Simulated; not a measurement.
## ThGeO4 (I4_1/amd): Sb_O, q = 0

One charge state (0) of a substitutional impurity in ThGeO4 (I4_1/amd), run in a cell of 48 host atoms with 1 O taken out and 1 Sb put in.

Calculated with an electronic-structure code; plane-wave PAW DFT, r2SCAN; relaxation and single points of a defect supercell.

### 1. The starting structure

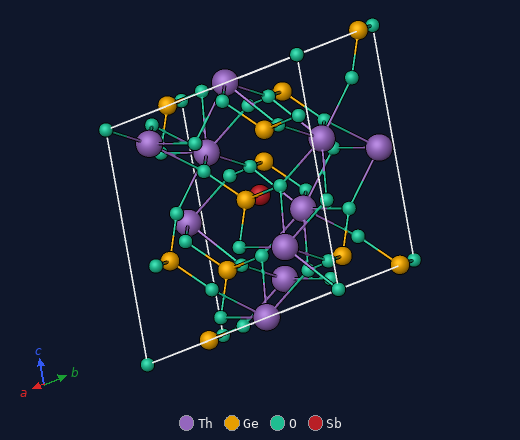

The cell as given, slightly off an axis (thorium purple, germanium orange, oxygen teal, antimony red). Bonds to atoms that aren't drawn are left out. Some periodic images of atoms are drawn too.

The cell holds 48 atoms: 8 Th, 8 Ge, 31 O and 1 Sb. Cell: a = 9.781 Å, b = 9.781 Å, c = 10.265 Å, α = 58.3°, β = 58.3°, γ = 63.3°. It derives from ThGeO4 (space group I4_1/amd). Nearest the centre at fractional (0.321, 0.502, 0.498): Sb30 at 0.00 Å, Ge15 at 1.76 Å, Th5 at 2.36 Å, Th2 at 2.50 Å, O19 at 2.64 Å, O41 at 2.78 Å, O47 at 2.98 Å, O34 at 2.98 Å.

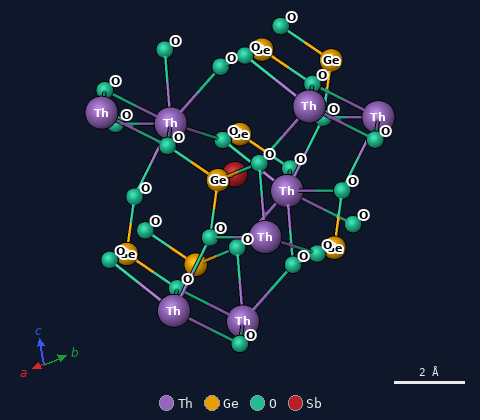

The atoms within 5 Å of the centre.

Screening for the image-charge correction: ε∞ = (3.93, 3.93, 4.27), ε0 = (14.55, 14.55, 13.71), from a response run on this crystal (DFPT, PBEsol) at that run's own cell.

The cell's shortest repeat is 9.8 Å.

Spin is on, and the cell's moment is fixed at 1 μB.

### 2. Relaxation, r2SCAN

Random displacements of about 0.05 Å break the site symmetry at the start, so that the relaxation can reach a distorted minimum if there is one. Forces are taken at the zone centre alone. The electron count is odd, so at least one spin is unpaired; this run locks the moment at 1 μB.

Contents of q0_M1.relax/input.yaml:

```yaml
crystal:
  lattice:
    - [0.0, 7.25863161, 6.55568554]
    - [7.25863161, 0.0, 6.55568554]
    - [7.25863161, 7.25863161, 0.0]
  atoms:
    - { symbol: Th, position: [0.0, 0.0, 0.5] }
    - { symbol: Th, position: [0.25, 0.25, 0.75] }
    - { symbol: Th, position: [0.5, 0.5, 0.0] }
    - { symbol: Th, position: [0.75, 0.75, 0.25] }
    - { symbol: Th, position: [0.125, 0.625, 0.375] }
    - { symbol: Th, position: [0.375, 0.875, 0.625] }
    - { symbol: Th, position: [0.625, 0.125, 0.875] }
    - { symbol: Th, position: [0.875, 0.375, 0.125] }
    - { symbol: Ge, position: [0.125, 0.625, 0.875] }
    - { symbol: Ge, position: [0.375, 0.875, 0.125] }
    - { symbol: Ge, position: [0.625, 0.125, 0.375] }
    - { symbol: Ge, position: [0.875, 0.375, 0.625] }
    - { symbol: Ge, position: [0.0, 0.0, 0.0] }
    - { symbol: Ge, position: [0.25, 0.25, 0.25] }
    - { symbol: Ge, position: [0.5, 0.5, 0.5] }
    - { symbol: Ge, position: [0.75, 0.75, 0.75] }
    - { symbol: O, position: [0.00240016, 0.82064224, 0.17935776] }
    - { symbol: O, position: [0.25240016, 0.07064224, 0.42935776] }
    - { symbol: O, position: [0.50240016, 0.32064224, 0.67935776] }
    - { symbol: O, position: [0.75240016, 0.57064224, 0.92935776] }
    - { symbol: O, position: [0.12740016, 0.44564224, 0.87259984] }
    - { symbol: O, position: [0.37740016, 0.69564224, 0.12259984] }
    - { symbol: O, position: [0.62740016, 0.94564224, 0.37259984] }
    - { symbol: O, position: [0.87740016, 0.19564224, 0.62259984] }
    - { symbol: O, position: [0.19564224, 0.87740016, 0.30435776] }
    - { symbol: O, position: [0.44564224, 0.12740016, 0.55435776] }
    - { symbol: O, position: [0.69564224, 0.37740016, 0.80435776] }
    - { symbol: O, position: [0.94564224, 0.62740016, 0.05435776] }
    - { symbol: O, position: [0.07064224, 0.25240016, 0.24759984] }
    - { symbol: O, position: [0.32064224, 0.50240016, 0.49759984] }
    - { symbol: O, position: [0.57064224, 0.75240016, 0.74759984] }
    - { symbol: O, position: [0.82064224, 0.00240016, 0.99759984] }
    - { symbol: O, position: [0.24759984, 0.42935776, 0.25240016] }
    - { symbol: O, position: [0.49759984, 0.67935776, 0.50240016] }
    - { symbol: O, position: [0.74759984, 0.92935776, 0.75240016] }
    - { symbol: O, position: [0.99759984, 0.17935776, 0.00240016] }
    - { symbol: O, position: [0.12259984, 0.80435776, 0.69564224] }
    - { symbol: O, position: [0.37259984, 0.05435776, 0.94564224] }
    - { symbol: O, position: [0.62259984, 0.30435776, 0.19564224] }
    - { symbol: O, position: [0.87259984, 0.55435776, 0.44564224] }
    - { symbol: O, position: [0.05435776, 0.37259984, 0.62740016] }
    - { symbol: O, position: [0.30435776, 0.62259984, 0.87740016] }
    - { symbol: O, position: [0.55435776, 0.87259984, 0.12740016] }
    - { symbol: O, position: [0.80435776, 0.12259984, 0.37740016] }
    - { symbol: O, position: [0.17935776, 0.99759984, 0.82064224] }
    - { symbol: O, position: [0.42935776, 0.24759984, 0.07064224] }
    - { symbol: O, position: [0.67935776, 0.49759984, 0.32064224] }
    - { symbol: O, position: [0.92935776, 0.74759984, 0.57064224] }
  supercell: [1, 1, 1]
  defects: [{ substitution: { at: 29, symbol: Sb } }]
basis:
  ecutwfc: 500
  xc_grid: 2
hamiltonian:
  xc: r2scan
kpoints:
  mp_grid: { grid: [1, 1, 1] }
magnetization:
  spin_polarized: true
  initial_magnetization: 1
  spin_locking: { lock_magnetization: hard }
scf:
  occupations: { method: fixed }
  max_iter: 60
output:
  forces: true
  charged_corrections:
    epsilon: [3.93, 3.93, 4.27]
    static_epsilon: [14.55, 14.55, 13.71]
relax:
  f_tol: 0.02
  max_steps: 80
  random_displacement: { amplitude: 0.05, seed: 8068 }
checkpoint:
  write: "../q0_M1.relax.run"
  compress: false
  write_wavefunctions: true
  write_every: 100000
```

On the command line:

```bash
$ dft run input.yaml --threads 4 --pin off --max-ram 7536MiB --backend cpu --events-out ev --progress --plain --runs-dir out
```

Numbers of over 12 decimals in the logs are rounded to 6 here.

Output:

```text
[... repeated set-up lines and file paths are left out, and long positions are rounded to six places ...]
Warning: This run holds its total moment fixed (magnetization.spin_locking.lock_magnetization: hard) and mixes its density by anderson or broyden (scf.mixing.algorithm, typed or taken by auto). [...]
Engine: dft, aarch64-unknown-linux-gnu
Pseudopotentials: kind: paw
Pseudopotential: Th, paw, valence charge 12, recommended cutoff 500 eV (meta_gga), Th.paw
Pseudopotential: Ge, paw, valence charge 14, recommended cutoff 500 eV (meta_gga), Ge.paw
Pseudopotential: O, paw, valence charge 6, recommended cutoff 500 eV (meta_gga), O.paw
Pseudopotential: Sb, paw, valence charge 15, recommended cutoff 500 eV (meta_gga), Sb.paw
Functional definition: r2SCAN
  parameter k0 = 0.174
  parameter k1 = 0.065
  parameter a1 = 4.9479
  exchange = r2scan_x(k0 = k0, k1 = k1, a1 = a1)
  correlation = r2scan_c
Crystal: 48 atoms, lattice volume = 690.808 Å³
Basis set: ecut = 500 eV, 17567 PW (Γ), exchange–correlation on 144×144×150 points (8 copies of the dense FFT grid, shifted against one another)
Bands: 253, of which v1, the nominal top of the filled ones, is band 205 counted from 1 (204 counted from 0)
Symmetry: 1 space group operations
k-points: 1
Non-local potential: Th, projectors of the file, l = 0: 3, l = 1: 2, l = 2: 2, l = 3: 3
Non-local potential: Ge, projectors of the file, l = 0: 2, l = 1: 2, l = 2: 3, l = 3: 1
Non-local potential: O, projectors of the file, l = 0: 2, l = 1: 2, l = 2: 1
Non-local potential: Sb, projectors of the file, l = 0: 2, l = 1: 2, l = 2: 2, l = 3: 2
PAW form: soft (Blöchl's): semilocal exchange-correlation on the pseudo side does not see the compensation charge
PAW frozen core: Th, regenerated for the run's functional (the file was generated under x = pbe(κ = 0.804, μ = 0.219515), c = pbe(β = 0.066725))
PAW frozen core: Ge, regenerated for the run's functional (the file was generated under x = pbe(κ = 0.804, μ = 0.219515), c = pbe(β = 0.066725))
PAW frozen core: O, regenerated for the run's functional (the file was generated under x = pbe(κ = 0.804, μ = 0.219515), c = pbe(β = 0.066725))
PAW frozen core: Sb, regenerated for the run's functional (the file was generated under x = pbe(κ = 0.804, μ = 0.219515), c = pbe(β = 0.066725))
PAW one-centre angular grid: Th, 974 points (default); XC on 160 Gauss nodes
PAW one-centre angular grid: Ge, 590 points (default); XC on 160 Gauss nodes
PAW one-centre angular grid: O, 302 points (default); XC on 160 Gauss nodes
PAW one-centre angular grid: Sb, 590 points (default); XC on 160 Gauss nodes
Initial density: superposition of atomic densities (chi_scale 0.1, normalization cell, long waves kept (reshape's long-wave potential 0.29 eV rms))
Starting moments: Σ|m| = 1 μB on 48 of 48 sites
Initial wavefunctions: pseudopotential atomic-orbital guess
Functional: x = r2scan, c = r2scan; τ floored in thin density (d = 2e-4 eV/Å³)
SCF iter   1: F=—  HF=-164557.120967 eV  |F-HF|=—  |Δ(HF+E_count)|=         —  Δρ=3.61e-2 (↑3.50e-2 ↓3.61e-2)  dr2=6.63e1  dr2_τ=9.45e-1  dr2_m=1.05e-1  M=1.000 μB ∫|m|=1.080 μB  β_m=1.20  ethr=3.10e-3  ⟨swp⟩=6.0  Hψ=1892  notcnv=0  defer=92
preconditioner: auto → Resta (q_TF=auto, 2.500 Å⁻¹)  ε∞=4.0  [insulator: Δε(μ)=0.081 eV  Ē_g=15.958 eV  n_scr=172 (ndim 8)  ℏωp=27.6 eV  f_vac=0.000  ε∞_Penn≈4.0]
spin=Collinear: Resta preconditioning applied to the charge; magnetization (m = ρ↑ − ρ↓) channel mixes plain (no charge-response kernel on spin).
SCF iter   2: F=—  HF=-164548.412337 eV  |F-HF|=—  |Δ(HF+E_count)|=    8.71e0  Δρ=2.51e-2 (↑2.50e-2 ↓2.51e-2)  dr2=2.45e1  dr2_τ=1.03e-1  dr2_m=1.62e-1  M=1.000 μB ∫|m|=1.253 μB  β_m=1.20  ethr=3.10e-3  ⟨swp⟩=3.0  Hψ=802  notcnv=0  defer=92  κ⁻¹=1.0e0(r=1)
SCF iter   3: F=—  HF=-164545.985981 eV  |F-HF|=—  |Δ(HF+E_count)|=    2.43e0  Δρ=1.40e-2 (↑1.32e-2 ↓1.40e-2)  dr2=4.91e0  dr2_τ=6.58e-2  dr2_m=1.55e-1  M=1.000 μB ∫|m|=1.362 μB  β_m=1.20  ethr=3.10e-3  ⟨swp⟩=5.0  Hψ=1339  notcnv=0  defer=91  κ⁻¹=1.6e-1(r=2)
SCF iter   4: F=—  HF=-164545.953139 eV  |F-HF|=—  |Δ(HF+E_count)|=   3.28e-2  Δρ=7.05e-3 (↑7.02e-3 ↓7.05e-3)  dr2=1.07e0  dr2_τ=1.61e-2  dr2_m=3.87e-3  M=1.000 μB ∫|m|=1.227 μB  β_m=1.20  ethr=1.20e-3  ⟨swp⟩=4.0  Hψ=760  notcnv=0  defer=92  κ⁻¹=2.6e-2(r=3)
SCF iter   5: F=—  HF=-164545.987460 eV  |F-HF|=—  |Δ(HF+E_count)|=   3.43e-2  Δρ=3.23e-3 (↑3.23e-3 ↓3.23e-3)  dr2=2.80e-1  dr2_τ=3.54e-3  dr2_m=1.10e-3  M=1.000 μB ∫|m|=1.160 μB  β_m=1.20  ethr=2.62e-4  ⟨swp⟩=4.0  Hψ=623  notcnv=0  defer=93  κ⁻¹=6.4e-3(r=4)
SCF iter   6: F=—  HF=-164546.000468 eV  |F-HF|=—  |Δ(HF+E_count)|=   1.30e-2  Δρ=1.56e-3 (↑1.42e-3 ↓1.56e-3)  dr2=7.06e-2  dr2_τ=5.33e-4  dr2_m=1.22e-3  M=1.000 μB ∫|m|=1.148 μB  β_m=1.20  ethr=6.85e-5  ⟨swp⟩=3.0  Hψ=948  notcnv=0  defer=93  κ⁻¹=9.3e-4(r=5)
SCF iter   7: F=—  HF=-164546.007283 eV  |F-HF|=—  |Δ(HF+E_count)|=   6.82e-3  Δρ=7.19e-4 (↑7.02e-4 ↓7.19e-4)  dr2=1.21e-2  dr2_τ=1.31e-4  dr2_m=1.29e-4  M=1.000 μB ∫|m|=1.153 μB  β_m=1.20  ethr=1.73e-5  ⟨swp⟩=4.5  Hψ=669  notcnv=0  defer=93  κ⁻¹=3.0e-4(r=6)
SCF iter   8: F=—  HF=-164546.010337 eV  |F-HF|=—  |Δ(HF+E_count)|=   3.05e-3  Δρ=4.02e-4 (↑3.97e-4 ↓4.02e-4)  dr2=3.33e-3  dr2_τ=4.54e-5  dr2_m=4.10e-5  M=1.000 μB ∫|m|=1.154 μB  β_m=1.20  ethr=2.97e-6  ⟨swp⟩=3.5  Hψ=811  notcnv=0  defer=93  κ⁻¹=4.2e-5(r=7)
SCF iter   9: F=—  HF=-164546.011135 eV  |F-HF|=—  |Δ(HF+E_count)|=   7.98e-4  Δρ=1.74e-4 (↑1.74e-4 ↓1.71e-4)  dr2=5.97e-4  dr2_τ=9.01e-6  dr2_m=5.53e-6  M=1.000 μB ∫|m|=1.151 μB  β_m=1.20  ethr=8.13e-7  ⟨swp⟩=2.0  Hψ=904  notcnv=0  defer=93  κ⁻¹=1.0e-5(r=8)
SCF iter  10: F=—  HF=-164546.011429 eV  |F-HF|=—  |Δ(HF+E_count)|=   2.94e-4  Δρ=7.49e-5 (↑6.98e-5 ↓7.49e-5)  dr2=1.27e-4  dr2_τ=1.57e-6  dr2_m=1.48e-6  M=1.000 μB ∫|m|=1.151 μB  β_m=1.20  ethr=1.46e-7  ⟨swp⟩=2.0  Hψ=657  notcnv=0  defer=93  κ⁻¹=5.9e-6(r=8)
SCF iter  11: F=—  HF=-164546.011476 eV  |F-HF|=—  |Δ(HF+E_count)|=   4.63e-5  Δρ=3.40e-5 (↑3.40e-5 ↓3.30e-5)  dr2=2.49e-5  dr2_τ=3.54e-7  dr2_m=3.12e-7  M=1.000 μB ∫|m|=1.151 μB  β_m=1.20  ethr=3.09e-8  ⟨swp⟩=2.0  Hψ=810  notcnv=0  defer=93  κ⁻¹=6.0e-6(r=8)
SCF iter  12: F=-164546.011491 eV  HF=-164546.011488 eV  |F-HF|=2.84e-6  |Δ(HF+E_count)|=   1.26e-5  Δρ=1.67e-5 (↑1.67e-5 ↓1.67e-5)  dr2=5.58e-6  dr2_τ=9.00e-8  dr2_m=3.20e-8  M=1.000 μB ∫|m|=1.151 μB  ethr=2.44e-9  ⟨swp⟩=4.0  Hψ=1563  notcnv=0
SCF 1 converged in 12 iterations: F = -164546.011491 eV  dr2 = 5.58e-6
  greatest PAW one-centre occupation: 1.003 electrons in one spin orbital (limit 2), on the Sb atom at site 29 (counted from 0), in its partial waves of l = 2
[...]
relax step  14: F+E_penalty+E_count = -164559.86047413 eV  Δ(F+E_penalty+E_count) = -4.200e-2 eV  max|allowed force component| = 5.080e-2 eV/Å  Δτ_max = 0.0523 Å  (11 SCF iters, accepted)
relax step  15: F+E_penalty+E_count = -164559.86154349 eV  Δ(F+E_penalty+E_count) = -1.069e-3 eV  max|allowed force component| = 3.488e-2 eV/Å  Δτ_max = 0.0201 Å  (9 SCF iters, accepted)
SCF iter   1: F=—  HF=-164559.861414 eV  |F-HF|=—  |Δ(HF+E_count)|=         —  Δρ=2.51e-4 (↑2.46e-4 ↓2.51e-4)  dr2=6.17e-4  dr2_τ=2.71e-3  dr2_m=1.14e-5  M=1.000 μB ∫|m|=1.179 μB  β_m=1.20  ethr=1.36e-6  ⟨swp⟩=5.0  Hψ=1066  notcnv=0  defer=93
SCF iter   2: F=—  HF=-164559.862114 eV  |F-HF|=—  |Δ(HF+E_count)|=   7.00e-4  Δρ=1.68e-4 (↑1.68e-4 ↓1.68e-4)  dr2=2.94e-4  dr2_τ=5.17e-6  dr2_m=2.25e-7  M=1.000 μB ∫|m|=1.179 μB  β_m=1.20  ethr=1.51e-7  ⟨swp⟩=2.0  Hψ=855  notcnv=0  defer=93  κ⁻¹=1.0e0(r=1)
SCF iter   3: F=—  HF=-164559.862119 eV  |F-HF|=—  |Δ(HF+E_count)|=   5.44e-6  Δρ=1.01e-4 (↑1.00e-4 ↓1.01e-4)  dr2=1.11e-4  dr2_τ=2.15e-6  dr2_m=4.29e-8  M=1.000 μB ∫|m|=1.179 μB  β_m=1.20  ethr=7.20e-8  ⟨swp⟩=2.0  Hψ=424  notcnv=0  defer=86  κ⁻¹=1.7e-2(r=2)
SCF iter   4: F=—  HF=-164559.862129 eV  |F-HF|=—  |Δ(HF+E_count)|=   1.01e-5  Δρ=1.91e-5 (↑1.89e-5 ↓1.91e-5)  dr2=8.75e-6  dr2_τ=9.74e-8  dr2_m=3.07e-8  M=1.000 μB ∫|m|=1.179 μB  β_m=1.20  ethr=2.72e-8  ⟨swp⟩=2.0  Hψ=813  notcnv=0  defer=86  κ⁻¹=6.4e-4(r=3)
SCF iter   5: F=—  HF=-164559.861950 eV  |F-HF|=—  |Δ(HF+E_count)|=   1.79e-4  Δρ=1.11e-5 (↑1.11e-5 ↓1.07e-5)  dr2=2.67e-6  dr2_τ=2.72e-8  dr2_m=1.35e-8  M=1.000 μB ∫|m|=1.179 μB  β_m=1.20  ethr=2.14e-9  ⟨swp⟩=2.0  Hψ=813  notcnv=0  defer=86  κ⁻¹=3.1e-4(r=4)
SCF iter   6: F=—  HF=-164559.861950 eV  |F-HF|=—  |Δ(HF+E_count)|=   6.09e-7  Δρ=5.53e-6 (↑5.12e-6 ↓5.53e-6)  dr2=4.32e-7  dr2_τ=6.66e-9  dr2_m=5.40e-9  M=1.000 μB ∫|m|=1.179 μB  β_m=1.20  ethr=6.52e-10  ⟨swp⟩=2.0  Hψ=813  notcnv=0  defer=86  κ⁻¹=8.2e-5(r=5)
SCF iter   7: F=—  HF=-164559.861951 eV  |F-HF|=—  |Δ(HF+E_count)|=   1.47e-7  Δρ=2.46e-6 (↑2.46e-6 ↓2.35e-6)  dr2=9.14e-8  dr2_τ=1.59e-9  dr2_m=7.22e-10  M=1.000 μB ∫|m|=1.179 μB  β_m=1.20  ethr=2.44e-11  ⟨swp⟩=2.5  Hψ=1710  notcnv=0  κ⁻¹=1.8e-5(r=6)
SCF iter   8: F=-164559.861951 eV  HF=-164559.861951 eV  |F-HF|=2.06e-8  |Δ(HF+E_count)|=   6.17e-8  Δρ=1.13e-6 (↑1.12e-6 ↓1.13e-6)  dr2=2.25e-8  dr2_τ=3.98e-10  dr2_m=1.19e-10  M=1.000 μB ∫|m|=1.179 μB  ethr=2.24e-11  ⟨swp⟩=4.0  Hψ=1297  notcnv=0
SCF 16 converged in 8 iterations: F = -164559.861951 eV  dr2 = 2.25e-8
relax step  16: F+E_penalty+E_count = -164559.86195073 eV  Δ(F+E_penalty+E_count) = -4.072e-4 eV  max|allowed force component| = 6.850e-3 eV/Å  Δτ_max = 0.0074 Å  (8 SCF iters, accepted)
NSCF: frozen V_eff on 1 k-points
the band table was solved once a step of the walk had ended and its energy, with any forces and stress, was formed, with the checks that follow a solve (2340 applications of the Hamiltonian). They found nothing against the state; [...]
iter 1 solved again at ethr=5.50e-12 eV; its pass at ethr=3.10e-3 eV (dr2=2.25e-8 eV) is discarded
SCF iter   1: F=—  HF=-164559.861951 eV  |F-HF|=—  |Δ(HF+E_count)|=         —  Δρ=1.13e-6 (↑1.12e-6 ↓1.13e-6)  dr2=2.25e-8  dr2_τ=3.97e-10  dr2_m=1.19e-10  M=1.000 μB ∫|m|=1.179 μB  β_m=1.20  ethr=5.50e-12  ⟨swp⟩=1.0  Hψ=1404  notcnv=0
SCF iter   2: F=-164559.861951 eV  HF=-164559.861951 eV  |F-HF|=1.30e-8  |Δ(HF+E_count)|=   1.04e-8  Δρ=8.35e-7 (↑8.32e-7 ↓8.35e-7)  dr2=1.31e-8  dr2_τ=2.01e-10  dr2_m=6.25e-12  M=1.000 μB ∫|m|=1.179 μB  ethr=5.49e-12  ⟨swp⟩=2.5  Hψ=921  notcnv=0
SCF 17 converged in 2 iterations: F = -164559.861951 eV  dr2 = 1.31e-8
NSCF: frozen V_eff on 1 k-points
the band table was solved once a step of the walk had ended and its energy, with any forces and stress, was formed, with the checks that follow a solve (1600 applications of the Hamiltonian). They found nothing against the state; [...]
SCF converged after 2 iterations
Stability not checked: this state was not tested for a lower state beside it, because the mixer in use, unlike msr1, does not test its closes by its own steps (another_mixer; see scf.mixing.algorithm and scf.lower_state_search)
Magnetization: 1.0000 μB (205.0000 up, 204.0000 down)
Absolute magnetization: 1.1895 μB (∫|ρ↑−ρ↓|, with the PAW one-centre terms)
Spin contamination: 0.0074 ħ² per cell (⟨S²⟩ above its minimum at these occupations)
Per-site moments (μB) at R_I (Å): [(0.000330119, 0.968934), (0.011485, 0.952633), (-0.00213228, 0.967589), [... 45 left out ...]
Free energy (F): -164559.861951 eV
Harris-Foulkes:  -164559.861951 eV  (|F-HF|=1.30e-8)
Internal energy: -164559.861951 eV  (E = F + TS)
E sigma→0 (E₀):  -164559.861951 eV
Fermi energy:    10.002683 (↑ 10.002683, ↓ 9.846658) eV
--- Per-component energies (eV) ---
  E_band       = -1803.325002
  E_kinetic    = 8413.308181
  E_local      = -37557.542677  (includes V_loc(G=0)·N_el)
  E_nonlocal   = 6495.046185
  E_hartree    = 15352.596498
  E_xc         = -5956.960194
  E_vxc        = -5511.717192  (∫ρ·V_xc dr)
  E_paw        = -122481.944842  (= ΣΔE_a)
  E_vpaw       = -4677.155929  (= ΣTr[D̂ρ^β])
  E_aug_tail   = 0.031976  (compensation charges beyond the density's cutoff)
  E_vtau       = 329.511601  (kinetic-family band-sum trace: ∫τ·v_τ [+ j·A + Jᵃ·Aᵃ] dr)
  E_ewald      = -28816.409214
  E_core_change = -7.987864  (= ΣΔE_core)
  E_smearing   = -0.000000  (= −TS)
  E_closure    = -0.000000  (closes the sum)
  Σ components = -164559.861951   (vs F -164559.861951, Δ=0.00e0)
--- Forces (eV/Å), atoms counted from 1 ---
  atom   1  Th     0.00088964    -0.00163149    -0.00232152
  atom   2  Th     0.00261889     0.00325368    -0.00447707
  [... 2 atoms left out ...]
  atom   5  Th    -0.00055443    -0.00019323     0.00686361
  [... 9 atoms left out ...]
  atom  15  Ge    -0.00003648    -0.00328077    -0.00171784
  [... 3 atoms left out ...]
  atom  19  O     -0.00158452    -0.00052892     0.00047063
  [... 1 atom left out ...]
  atom  21  O     -0.00051863     0.00087847     0.00143351
  atom  22  O      0.00170750    -0.00168475    -0.00270474
  [... 7 atoms left out ...]
  atom  30  Sb     0.00607000     0.00507115     0.00000106
  [... 3 atoms left out ...]
  atom  34  O      0.00173628    -0.00003389     0.00141805
  [... 6 atoms left out ...]
  atom  41  O     -0.00264670     0.00236451     0.00483326
  [... 5 atoms left out ...]
  atom  47  O     -0.00347433    -0.00139263    -0.00626688
  [... 1 atom left out ...]
  max |Σ_I F_I| component: 9.04e-4 eV/Å
--- Band table (eV) ---
  k-point 0 ↑: bands = ["-29.6795", "-29.6303", "-29.5282", "-29.5215", [... 245 left out ...] "14.4427", "14.4495", "14.4610", "14.4841"]
  k-point 0 ↓: bands = ["-29.6685", "-29.6304", "-29.5297", "-29.5213", [... 245 left out ...] "14.4487", "14.4553", "14.4666", "14.4869"]
--- Relaxed structure (16 steps of the walk, 15 accepted, 0 SCFs on fresh bases) ---
  F+E_penalty+E_count = -164559.86195073 eV   max|allowed force component| = 6.850e-3 eV/Å
  atoms:
    - { symbol: Th, position: [-0.009310, 0.008763, 0.508132] }
    - { symbol: Th, position: [0.251779, 0.244258, 0.754025] }
    [... 2 atoms left out ...]
    - { symbol: Th, position: [0.084714, 0.650108, 0.378705] }
    [... 9 atoms left out ...]
    - { symbol: Ge, position: [0.552792, 0.476531, 0.509167] }
    [... 3 atoms left out ...]
    - { symbol: O, position: [0.497766, 0.319262, 0.704202] }
    [... 1 atom left out ...]
    - { symbol: O, position: [0.124275, 0.447761, 0.864390] }
    - { symbol: O, position: [0.340248, 0.734349, 0.097208] }
    [... 7 atoms left out ...]
    - { symbol: Sb, position: [0.429261, 0.470063, 0.363516] }
    [... 3 atoms left out ...]
    - { symbol: O, position: [0.513725, 0.670255, 0.508897] }
    [... 6 atoms left out ...]
    - { symbol: O, position: [0.049429, 0.379478, 0.635676] }
    [... 5 atoms left out ...]
    - { symbol: O, position: [0.756005, 0.466438, 0.349918] }
    [... 1 atom left out ...]
```

Elapsed: 5.8 min, on 4 threads of Arm Neoverse V1, shared host; peak memory 2 GiB.

(Part 1 of 2 ends here.)

[Logs are printed without paths, hosts, clocks, repeated set-up lines and the standing remarks that a program may print on its own settings, such as how far it seeks lower states.]

[Hosts, paths, dates, database ids (printed as entryN), source tags and the programs' standing remarks are cut or masked in the printed files.]

[A defect's name tells the site on which it was built; relaxed atoms can leave that site.]

[For some hosts the program warned that the k-mesh of the response run may be too coarse for force constants and the static dielectric constant; such warnings are not shown here.]
